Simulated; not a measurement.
Single-point calculation, with input and output: La₃EuCu₁₀Ni₁₀ (part 1 of 2)

The run: single-point calculation of La₃EuCu₁₀Ni₁₀ (24 atoms in the cell). Method and program: DFT PBEsol, scalar-relativistic, plane waves, PAW, spin-polarised.

The structure derives from a Materials Project entry. It belongs to a series of runs on one base structure; here: search for the state of the open shells. Figures and captions count atoms from 1; the log counts them from 0 in places.

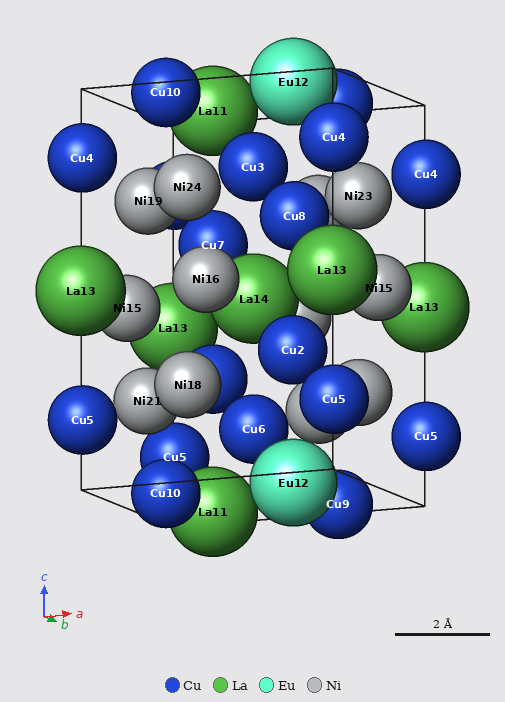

Fig. 1: The input geometry (spheres-only view of the cell of the calculation, seen at an oblique angle; atoms are numbered from 1 in the order of the input). An atom can appear more than once, as a periodic image.

**Input file**
```yaml
crystal:
  lattice:
    - [3.9171614816, -5.0187086079, 0.0]
    - [3.9171614816, 5.0187086079, 0.0]
    - [0.0, 0.0, 8.6698452515]
  atoms:
    - { symbol: Cu, position: [0.2492188753, 0.7488344297, 0.333129268] }
    - { symbol: Cu, position: [0.7487966118, 0.2507723881, 0.3339282626] }
    - { symbol: Cu, position: [0.500842757, 0.5008289334, 0.8266313244] }
    - { symbol: Cu, position: [0.0025454661, 0.0059937198, 0.8285574443] }
    - { symbol: Cu, position: [0.00563996, -0.0008890774, 0.1741412205] }
    - { symbol: Cu, position: [0.5021131993, 0.5030563392, 0.1723985722] }
    - { symbol: Cu, position: [0.2509954951, 0.7468976901, 0.6672413111] }
    - { symbol: Cu, position: [0.7548919221, 0.2540583989, 0.6681379694] }
    - { symbol: Cu, position: [0.7486487351, 0.7469788519, -0.0054452462] }
    - { symbol: Cu, position: [0.2448130361, 0.2511283923, 0.0018977986] }
    - { symbol: La, position: [0.2497808472, 0.7472277621, 0.0019479928] }
    - { symbol: Eu, position: [0.7531860752, 0.2474790099, 0.0021371968], spin: 6.0 }
    - { symbol: La, position: [-0.0025699836, 0.0011709727, 0.4970798516] }
    - { symbol: La, position: [0.5013692758, 0.5035585687, 0.4980056216] }
    - { symbol: Ni, position: [-0.0019467233, 0.5021421807, 0.4997150108] }
    - { symbol: Ni, position: [0.4961829026, -0.0019779216, 0.499337776] }
    - { symbol: Ni, position: [0.8751763689, 0.6244037071, 0.2557572365] }
    - { symbol: Ni, position: [0.3766211987, 0.1277830716, 0.2549522614] }
    - { symbol: Ni, position: [0.1283312812, 0.3748512397, 0.7485300859] }
    - { symbol: Ni, position: [0.6230587021, 0.8713387624, 0.7509506477] }
    - { symbol: Ni, position: [0.1232297955, 0.3769584754, 0.2504763567] }
    - { symbol: Ni, position: [0.6247792913, 0.876975814, 0.2478047231] }
    - { symbol: Ni, position: [0.8743700812, 0.6211215017, 0.7459650073] }
    - { symbol: Ni, position: [0.3755224815, 0.1245170256, 0.7466008899] }
basis:
  ecutwfc: 420
kpoints:
  mp_grid: { grid: [1, 1, 1], shift: [0.0, 0.0, 0.0] }
hamiltonian:
  xc: pbesol
scf:
  occupations: { method: gaussian, width: 0.05 }
output:
  forces: true
  stress: true
  eigenvalues: true
  populations: true
  hubbard: { sites: [{ species: Eu, l: f }] }
magnetization:
  spin_polarized: true
```

Command:
```bash
dft run input.yaml --threads 8 --pin off --max-ram 14336MiB --backend cpu --events-out ev --progress --plain --runs-dir out
```

**The program's output**
```
Warning: where an SCF of this run starts from atoms to list the orders of its open shells, Eu (site 11, from 0) starts with 6.32 μB on its 4f shell, in the place of the 6.00 μB that the deck gives it: an open f shell starts with all that it can hold by Hund's first rule. To start from spheres of the given moment, type scf.initial_density.shell_occupations: []
La: projections on atomic orbitals take those of the free atom [Kr 4d10] 4f0 5s2 5p6 5d1 6s2, of charge +0.00 (hamiltonian.pseudopotentials.projection_atoms); the dataset's partial waves leave at most 1.9e-5 of an orbital's norm unspanned inside its sphere
Eu: projections on atomic orbitals take those of the free atom [Kr 4d10] 4f7 5s2 5p6 5d0 6s2, of charge +0.00 (hamiltonian.pseudopotentials.projection_atoms); the dataset's partial waves leave at most 1.0e-3 of an orbital's norm unspanned inside its sphere
Engine: dft, aarch64-unknown-linux-gnu
Pseudopotentials: kind: paw
Pseudopotential: Cu, paw, valence charge 19, recommended cutoff 420 eV (normal), Cu.paw
Pseudopotential: La, paw, valence charge 11, recommended cutoff 420 eV (normal), La.paw
Pseudopotential: Eu, paw, valence charge 17, recommended cutoff 420 eV (normal), Eu.paw
Pseudopotential: Ni, paw, valence charge 18, recommended cutoff 420 eV (normal), Ni.paw
Functional definition: PBEsol
  exchange = pbesol_x
  correlation = pbesol_c
Crystal: 24 atoms, lattice volume = 340.883 Å³
Basis set: ecut = 420 eV, 6649 PW (Γ), exchange–correlation on 90×90×120 points (8 copies of the dense FFT grid, shifted against one another)
Bands: 256, of which v1, the nominal top of the filled ones, is band 210 counted from 1 (209 counted from 0)
Symmetry: 1 space group operations
Space group: P1 (ITA 1), of the structure as read, at distance tolerance 7.0e-5 Å
Magnetic group: BNS 1.1 (UNI 1), of the structure as read, at distance tolerance 7.0e-5 Å
k-points: 1
Non-local potential: Cu, projectors of the file, l = 0: 3, l = 1: 2, l = 2: 3, l = 3: 1
Non-local potential: La, projectors of the file, l = 0: 3, l = 1: 2, l = 2: 2, l = 3: 3
Non-local potential: Eu, projectors of the file, l = 0: 3, l = 1: 2, l = 2: 2, l = 3: 3
Non-local potential: Ni, projectors of the file, l = 0: 3, l = 1: 2, l = 2: 3, l = 3: 1
PAW form: soft (Blöchl's): semilocal exchange-correlation on the pseudo side does not see the compensation charge
PAW frozen core: Cu, regenerated for the run's functional, and the local potential with it (the file was generated under x = pbe(κ = 0.804, μ = 0.2195149727645171), c = pbe(β = 0.06672455060314922))
PAW frozen core: La, regenerated for the run's functional, and the local potential with it (the file was generated under x = pbe(κ = 0.804, μ = 0.2195149727645171), c = pbe(β = 0.06672455060314922))
PAW frozen core: Eu, regenerated for the run's functional, and the local potential with it (the file was generated under x = pbe(κ = 0.804, μ = 0.2195149727645171), c = pbe(β = 0.06672455060314922))
PAW frozen core: Ni, regenerated for the run's functional, and the local potential with it (the file was generated under x = pbe(κ = 0.804, μ = 0.2195149727645171), c = pbe(β = 0.06672455060314922))
PAW one-centre angular grid: Cu, 590 points (default); XC on 64 Gauss nodes
PAW one-centre angular grid: La, 590 points (default); XC on 64 Gauss nodes
PAW one-centre angular grid: Eu, 590 points (default); XC on 64 Gauss nodes
PAW one-centre angular grid: Ni, 590 points (default); XC on 64 Gauss nodes
Initial density: superposition of atomic densities (chi_scale 0.1, normalization cell, long waves kept (reshape's long-wave potential 0.09 eV rms))
Starting moments: Σ|m| = 6 μB on 1 of 24 sites
Initial wavefunctions: pseudopotential atomic-orbital guess
Functional: x = pbesol(κ = 0.804, μ = 0.12345679012345678), c = pbesol(β = 0.046)
SCF iter   1: F=—  HF=-151161.691995 eV  |F-HF|=—  |Δ(HF+E_count)|=         —  Δρ=5.34e-1 (↑5.34e-1 ↓5.22e-1)  dr2=5.22e3  dr2_m=2.03e0  M=2.330 μB ∫|m|=10.818 μB  β_m=0.30  ethr=3.10e-3  ⟨swp⟩=4.0  Hψ=1468  notcnv=0
Mixer restart at iter 1: flushing history
preconditioner: auto → Kerker (q_TF=auto, 2.825 Å⁻¹)  [metal: Δε(μ)=0.023 eV  Ē_g=5.107 eV  σ=0.050 eV  W_gap=0.26  n_scr=120 (ndim 8)  ℏωp=31.9 eV  f_vac=0.000  D(μ)=95.86/eV (n_scr^D=2112)]
spin=Collinear: Kerker preconditioning applied to the charge; magnetization (m = ρ↑ − ρ↓) channel mixes plain (no charge-response kernel on spin).
SCF iter   2: F=—  HF=-151247.623010 eV  |F-HF|=—  |Δ(HF+E_count)|=    8.59e1  Δρ=2.17e-1 (↑2.17e-1 ↓2.11e-1)  dr2=3.57e2  dr2_m=3.62e0  M=2.000 μB ∫|m|=11.193 μB  β_m=0.26  ethr=3.10e-3  ⟨swp⟩=5.0  Hψ=1520  notcnv=0  defer=61
SCF iter   3: F=—  HF=-151123.475480 eV  |F-HF|=—  |Δ(HF+E_count)|=    1.24e2  Δρ=1.12e-1 (↑1.11e-1 ↓1.12e-1)  dr2=1.20e2  dr2_m=5.65e-1  M=3.900 μB ∫|m|=9.355 μB  β_m=0.41  ethr=3.10e-3  ⟨swp⟩=4.0  Hψ=1372  notcnv=0  defer=69
SCF iter   4: F=—  HF=-151100.405951 eV  |F-HF|=—  |Δ(HF+E_count)|=    2.31e1  Δρ=4.93e-2 (↑4.93e-2 ↓4.91e-2)  dr2=3.66e1  dr2_m=7.71e-2  M=5.159 μB ∫|m|=8.294 μB  β_m=0.70  ethr=3.10e-3  ⟨swp⟩=3.5  Hψ=1264  notcnv=0  defer=69
SCF iter   5: F=—  HF=-151101.836588 eV  |F-HF|=—  |Δ(HF+E_count)|=    1.43e0  Δρ=7.56e-2 (↑7.56e-2 ↓6.91e-2)  dr2=5.94e1  dr2_m=2.13e-1  M=5.836 μB ∫|m|=7.551 μB  β_m=0.57  ethr=3.10e-3  ⟨swp⟩=3.0  Hψ=1049  notcnv=0  defer=69
SCF iter   6: F=—  HF=-151094.629108 eV  |F-HF|=—  |Δ(HF+E_count)|=    7.21e0  Δρ=4.53e-2 (↑4.53e-2 ↓4.29e-2)  dr2=2.20e1  dr2_m=5.73e-2  M=6.186 μB ∫|m|=7.704 μB  β_m=0.49  ethr=3.10e-3  ⟨swp⟩=3.0  Hψ=1264  notcnv=0  defer=71
SCF iter   7: F=—  HF=-151092.265424 eV  |F-HF|=—  |Δ(HF+E_count)|=    2.36e0  Δρ=2.63e-2 (↑2.63e-2 ↓2.51e-2)  dr2=1.00e1  dr2_m=1.92e-2  M=5.763 μB ∫|m|=7.931 μB  β_m=0.56  ethr=3.10e-3  ⟨swp⟩=3.0  Hψ=1029  notcnv=0  defer=68
SCF iter   8: F=—  HF=-151091.289871 eV  |F-HF|=—  |Δ(HF+E_count)|=   9.76e-1  Δρ=1.58e-2 (↑1.58e-2 ↓1.56e-2)  dr2=5.03e0  dr2_m=7.07e-3  M=5.775 μB ∫|m|=7.937 μB  β_m=0.61  ethr=2.38e-3  ⟨swp⟩=2.0  Hψ=611  notcnv=0  defer=68
SCF iter   9: F=—  HF=-151090.273113 eV  |F-HF|=—  |Δ(HF+E_count)|=    1.02e0  Δρ=1.17e-2 (↑1.17e-2 ↓1.06e-2)  dr2=2.33e0  dr2_m=1.55e-2  M=5.632 μB ∫|m|=8.198 μB  β_m=0.70  ethr=1.20e-3  ⟨swp⟩=2.5  Hψ=793  notcnv=0  defer=68
SCF iter  10: F=—  HF=-151089.872058 eV  |F-HF|=—  |Δ(HF+E_count)|=   4.01e-1  Δρ=7.73e-3 (↑7.60e-3 ↓7.73e-3)  dr2=5.77e-1  dr2_m=2.72e-3  M=5.729 μB ∫|m|=8.271 μB  β_m=0.59  ethr=5.55e-4  ⟨swp⟩=2.5  Hψ=864  notcnv=0  defer=75
SCF iter  11: F=—  HF=-151089.812046 eV  |F-HF|=—  |Δ(HF+E_count)|=   6.00e-2  Δρ=5.24e-3 (↑5.24e-3 ↓5.12e-3)  dr2=2.92e-1  dr2_m=1.72e-3  M=5.694 μB ∫|m|=8.335 μB  β_m=0.50  ethr=1.37e-4  ⟨swp⟩=2.5  Hψ=947  notcnv=0  defer=75
SCF iter  12: F=—  HF=-151089.783238 eV  |F-HF|=—  |Δ(HF+E_count)|=   2.88e-2  Δρ=2.15e-3 (↑2.15e-3 ↓1.49e-3)  dr2=6.10e-2  dr2_m=1.03e-3  M=5.683 μB ∫|m|=8.365 μB  β_m=0.51  ethr=6.95e-5  ⟨swp⟩=2.0  Hψ=931  notcnv=0  defer=75
SCF iter  13: F=—  HF=-151089.781906 eV  |F-HF|=—  |Δ(HF+E_count)|=   1.33e-3  Δρ=1.95e-3 (↑1.94e-3 ↓1.95e-3)  dr2=3.74e-2  dr2_m=1.66e-4  M=5.709 μB ∫|m|=8.361 μB  β_m=0.43  ethr=1.45e-5  ⟨swp⟩=2.0  Hψ=960  notcnv=0  defer=77
SCF iter  14: F=—  HF=-151089.776886 eV  |F-HF|=—  |Δ(HF+E_count)|=   5.02e-3  Δρ=8.94e-4 (↑8.94e-4 ↓8.12e-4)  dr2=8.52e-3  dr2_m=3.45e-5  M=5.699 μB ∫|m|=8.383 μB  β_m=0.40  ethr=8.90e-6  ⟨swp⟩=2.0  Hψ=944  notcnv=0  defer=76
SCF iter  15: F=—  HF=-151089.776097 eV  |F-HF|=—  |Δ(HF+E_count)|=   7.89e-4  Δρ=5.10e-4 (↑5.10e-4 ↓4.11e-4)  dr2=3.09e-3  dr2_m=5.07e-5  M=5.703 μB ∫|m|=8.391 μB  β_m=0.48  ethr=2.03e-6  ⟨swp⟩=2.5  Hψ=859  notcnv=0  defer=76
SCF iter  16: F=—  HF=-151089.776279 eV  |F-HF|=—  |Δ(HF+E_count)|=   1.82e-4  Δρ=2.97e-4 (↑2.97e-4 ↓2.36e-4)  dr2=9.86e-4  dr2_m=3.82e-5  M=5.703 μB ∫|m|=8.384 μB  β_m=0.62  ethr=7.36e-7  ⟨swp⟩=2.0  Hψ=818  notcnv=0  defer=76
SCF iter  17: F=—  HF=-151089.776558 eV  |F-HF|=—  |Δ(HF+E_count)|=   2.79e-4  Δρ=4.31e-4 (↑4.31e-4 ↓3.99e-4)  dr2=1.68e-3  dr2_m=1.60e-5  M=5.704 μB ∫|m|=8.380 μB  β_m=0.50  ethr=2.35e-7  ⟨swp⟩=2.5  Hψ=934  notcnv=0  defer=76
SCF iter  18: F=—  HF=-151089.776497 eV  |F-HF|=—  |Δ(HF+E_count)|=   6.15e-5  Δρ=2.33e-4 (↑2.33e-4 ↓1.96e-4)  dr2=4.40e-4  dr2_m=1.31e-5  M=5.704 μB ∫|m|=8.376 μB  β_m=0.44  ethr=2.35e-7  ⟨swp⟩=2.5  Hψ=956  notcnv=0  defer=76
SCF iter  19: F=—  HF=-151089.776504 eV  |F-HF|=—  |Δ(HF+E_count)|=   6.92e-6  Δρ=1.48e-4 (↑1.48e-4 ↓1.26e-4)  dr2=2.31e-4  dr2_m=4.42e-6  M=5.702 μB ∫|m|=8.375 μB  β_m=0.42  ethr=1.05e-7  ⟨swp⟩=2.5  Hψ=849  notcnv=0  defer=76
SCF iter  20: F=—  HF=-151089.776503 eV  |F-HF|=—  |Δ(HF+E_count)|=   1.13e-6  Δρ=7.65e-5 (↑7.65e-5 ↓3.23e-5)  dr2=2.98e-5  dr2_m=3.43e-6  M=5.702 μB ∫|m|=8.373 μB  β_m=0.71  ethr=5.50e-8  ⟨swp⟩=2.0  Hψ=709  notcnv=0  defer=76
SCF iter  21: F=—  HF=-151089.777389 eV  |F-HF|=—  |Δ(HF+E_count)|=   8.86e-4  Δρ=7.05e-5 (↑7.05e-5 ↓5.53e-5)  dr2=3.84e-5  dr2_m=1.16e-6  M=5.701 μB ∫|m|=8.371 μB  β_m=0.71  ethr=7.09e-9  ⟨swp⟩=2.0  Hψ=931  notcnv=0  defer=76
SCF iter  22: F=—  HF=-151089.777407 eV  |F-HF|=—  |Δ(HF+E_count)|=   1.80e-5  Δρ=9.11e-5 (↑9.11e-5 ↓8.60e-5)  dr2=8.24e-5  dr2_m=4.78e-7  M=5.699 μB ∫|m|=8.371 μB  β_m=0.55  ethr=7.09e-9  ⟨swp⟩=2.5  Hψ=928  notcnv=0  defer=76
SCF iter  23: F=—  HF=-151089.777398 eV  |F-HF|=—  |Δ(HF+E_count)|=   9.26e-6  Δρ=3.97e-5 (↑3.97e-5 ↓2.39e-5)  dr2=1.41e-5  dr2_m=3.69e-7  M=5.699 μB ∫|m|=8.370 μB  β_m=0.53  ethr=7.09e-9  ⟨swp⟩=2.5  Hψ=964  notcnv=0  defer=76
SCF iter  24: F=—  HF=-151089.777398 eV  |F-HF|=—  |Δ(HF+E_count)|=   3.82e-8  Δρ=1.25e-5 (↑1.25e-5 ↓1.09e-5)  dr2=4.55e-6  dr2_m=3.36e-8  M=5.699 μB ∫|m|=8.370 μB  β_m=0.77  ethr=3.35e-9  ⟨swp⟩=2.0  Hψ=772  notcnv=0  defer=76
SCF iter  25: F=—  HF=-151089.777398 eV  |F-HF|=—  |Δ(HF+E_count)|=   2.81e-8  Δρ=2.25e-5 (↑2.25e-5 ↓2.12e-5)  dr2=4.99e-6  dr2_m=1.86e-8  M=5.698 μB ∫|m|=8.370 μB  β_m=0.77  ethr=1.08e-9  ⟨swp⟩=2.0  Hψ=889  notcnv=0  defer=76
SCF iter  26: F=—  HF=-151089.777398 eV  |F-HF|=—  |Δ(HF+E_count)|=   3.73e-7  Δρ=2.34e-5 (↑2.34e-5 ↓2.34e-5)  dr2=4.95e-6  dr2_m=5.82e-9  M=5.698 μB ∫|m|=8.370 μB  β_m=0.53  ethr=1.08e-9  ⟨swp⟩=2.0  Hψ=927  notcnv=0  defer=76
SCF iter  27: F=—  HF=-151089.777397 eV  |F-HF|=—  |Δ(HF+E_count)|=   8.87e-7  Δρ=9.18e-6 (↑9.18e-6 ↓8.32e-6)  dr2=7.01e-7  dr2_m=1.23e-8  M=5.699 μB ∫|m|=8.370 μB  β_m=0.48  ethr=1.08e-9  ⟨swp⟩=2.0  Hψ=914  notcnv=0  defer=76
SCF iter  28: F=—  HF=-151089.777397 eV  |F-HF|=—  |Δ(HF+E_count)|=   8.79e-9  Δρ=3.47e-6 (↑3.47e-6 ↓2.70e-6)  dr2=8.66e-8  dr2_m=4.38e-9  M=5.699 μB ∫|m|=8.370 μB  β_m=0.50  ethr=1.67e-10  ⟨swp⟩=2.0  Hψ=846  notcnv=0  defer=76
SCF iter  29: F=—  HF=-151089.777397 eV  |F-HF|=—  |Δ(HF+E_count)|=   3.26e-8  Δρ=4.11e-6 (↑4.11e-6 ↓3.51e-6)  dr2=1.31e-7  dr2_m=3.46e-9  M=5.699 μB ∫|m|=8.370 μB  β_m=0.42  ethr=2.06e-11  ⟨swp⟩=2.0  Hψ=933  notcnv=0  defer=76
SCF iter  30: F=—  HF=-151089.777397 eV  |F-HF|=—  |Δ(HF+E_count)|=   2.15e-8  Δρ=1.58e-6 (↑1.58e-6 ↓1.30e-6)  dr2=1.99e-8  dr2_m=1.07e-9  M=5.699 μB ∫|m|=8.370 μB  β_m=0.41  ethr=2.06e-11  ⟨swp⟩=2.0  Hψ=931  notcnv=0  defer=76
SCF iter  31: F=-151089.777397 eV  HF=-151089.777397 eV  |F-HF|=6.22e-8  |Δ(HF+E_count)|=  5.82e-10  Δρ=3.75e-6 (↑3.75e-6 ↓7.78e-7)  dr2=6.19e-8  dr2_m=1.06e-8  M=5.699 μB ∫|m|=8.370 μB  ethr=4.75e-12  ⟨swp⟩=9.5  Hψ=2890  notcnv=0
SCF 1 converged in 31 iterations: F = -151089.777397 eV  dr2 = 6.19e-8
  greatest PAW one-centre occupation: 1.001 electrons in one spin orbital (limit 2), on the Ni atom at site 15 (counted from 0), in its partial waves of l = 1
```

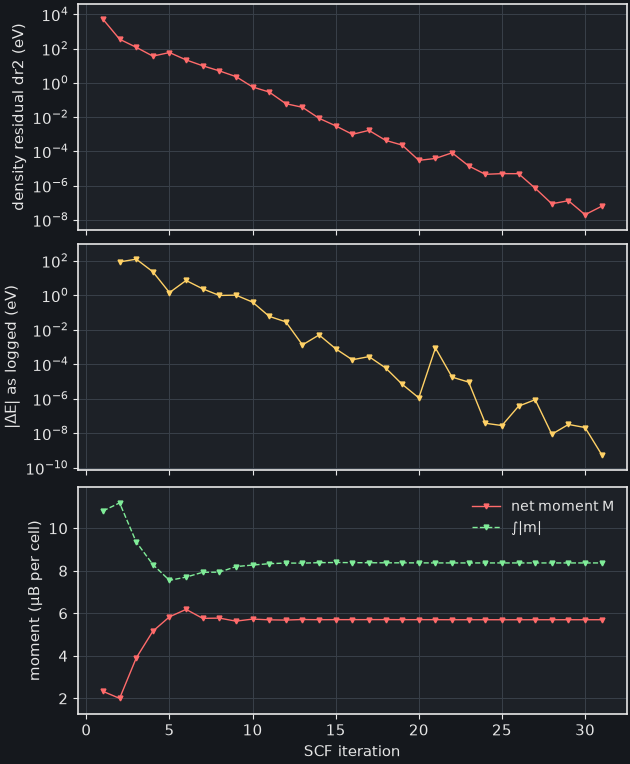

Fig. 2: Convergence of the self-consistent field: density residual dr2, size of the energy change and magnetic moment against the SCF iteration. The residual falls unevenly and jumps up by a factor of two or more 2 times on the way down. The net moment goes from 2.3 to 5.7 μB per cell.

```
SCF converged after 31 iterations
Magnetization: 5.6986 μB (212.8493 up, 207.1507 down)
Absolute magnetization: 8.3960 μB (∫|ρ↑−ρ↓|, with the PAW one-centre terms)
Spin contamination: 1.2071 ħ² per cell (⟨S²⟩ above its minimum at these occupations)
Per-site moments (μB) at R_I (Å): [(0.003162819040370414, 0.9961643665916278), (0.0016197251196333974, 0.9930043610874238), (-0.005172486409820403, 0.9855690041217998), (-0.0046565689742775265, 0.9868883807027997), (-0.004983279852497943, 0.9934689443591399), (-0.004977565118550946, 0.99354001780563), (0.003700536725386867, 0.9950095178504222), (0.0018854652731416068, 0.9788980010982514), (-0.030353302677030645, 0.9988535987833904), (-0.029007105702205382, 1.0022891843953163), (0.011322677675562595, 1.1844170043774247), (6.540447224273645, 1.1866960074862996), (0.00811413325161355, 1.1551674565036145), (0.008171375448415934, 1.1644750497540899), (-0.11030514357812807, 0.9964821726568465), (-0.11276395289205131, 0.9980307638835844), (-0.11562211310325222, 0.9961643665916278), (-0.13480998926177615, 0.9930043610874238), (-0.1015254109786955, 0.9868883807027997), (-0.13050387459780702, 0.9855690041217998), (-0.11220967794834955, 0.9968247352718326), (-0.13200604253713125, 0.99354001780563), (-0.10711081883897298, 0.9788980010982514), (-0.1386558028247737, 0.9970571291250219)]
Free energy (F): -151089.777397 eV
Harris-Foulkes:  -151089.777397 eV  (|F-HF|=6.22e-8)
Internal energy: -151089.751164 eV  (E = F + TS)
E sigma→0 (E₀):  -151089.764280 eV
Entropy (-TS):   -0.026233 eV (-1.093 meV/atom)
Fermi energy:    16.229133 eV
--- Per-component energies (eV) ---
  E_band       = -6708.570813
  E_kinetic    = 6795.496661
  E_local      = -91442.399879  (includes V_loc(G=0)·N_el)
  E_nonlocal   = 11023.262866
  E_hartree    = 39974.057366
  E_xc         = -2339.263999
  E_vxc        = -2908.722673  (∫ρ·V_xc dr)
  E_paw        = -54471.928247  (= ΣΔE_a)
  E_vpaw       = -10124.312283  (= ΣTr[D̂ρ^β])
  E_aug_tail   = 0.007925  (compensation charges beyond the density's cutoff)
  E_ewald      = -60634.114125
  E_core_change = 5.130270  (= ΣΔE_core)
  E_smearing   = -0.026233  (= −TS)
  E_closure    = 0.000000  (closes the sum)
  Σ components = -151089.777397   (vs F -151089.777397, Δ=0.00e0)
```

The PBEsol single point behind this (24 atoms in its input) took 11 s (wall time) on 8 threads of Arm Neoverse V2, with a peak memory of 0.93 GiB. The host was shared with other jobs. The program was a development build.
